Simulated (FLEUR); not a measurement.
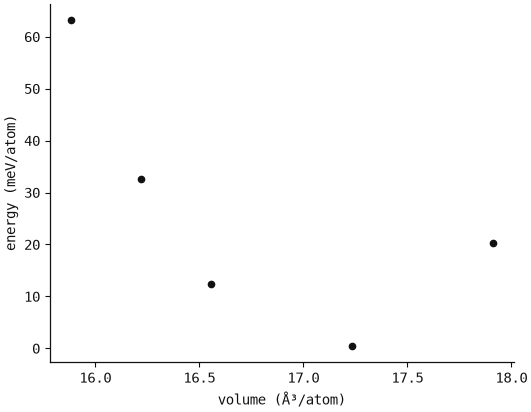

The figure shows the energy against volume for HfRu, space group Pm-3m (No. 221).

Cell as given: a = 3.233 Å, b = 3.233 Å, c = 3.233 Å, α = 90.00°, β = 90.00°, γ = 90.00°; 2 atoms.

Method: all-electron LAPW DFT, no spin polarisation; energies at scaled volumes of the given cell, shape and fractions fixed, counted from the fit's minimum, third-order Birch-Murnaghan fit (FLEUR MaX-R8.1 (later development tree)). Level: PBE.

- k mesh: 8×8×8
- occupations: Fermi–Dirac
- smearing width: 0.05 eV
- potentials: all electron
- program settings: basis FLAPW, kmax 4.22 1/bohr

The points at volume 16.90 Å³/atom and 17.57 Å³/atom are left out of the plot. What values does the calculation give there?

```json
{"volume (Å³/atom)": "16.90", "energy (meV/atom)": "1.96"}
{"volume (Å³/atom)": "17.57", "energy (meV/atom)": "6.71"}
```
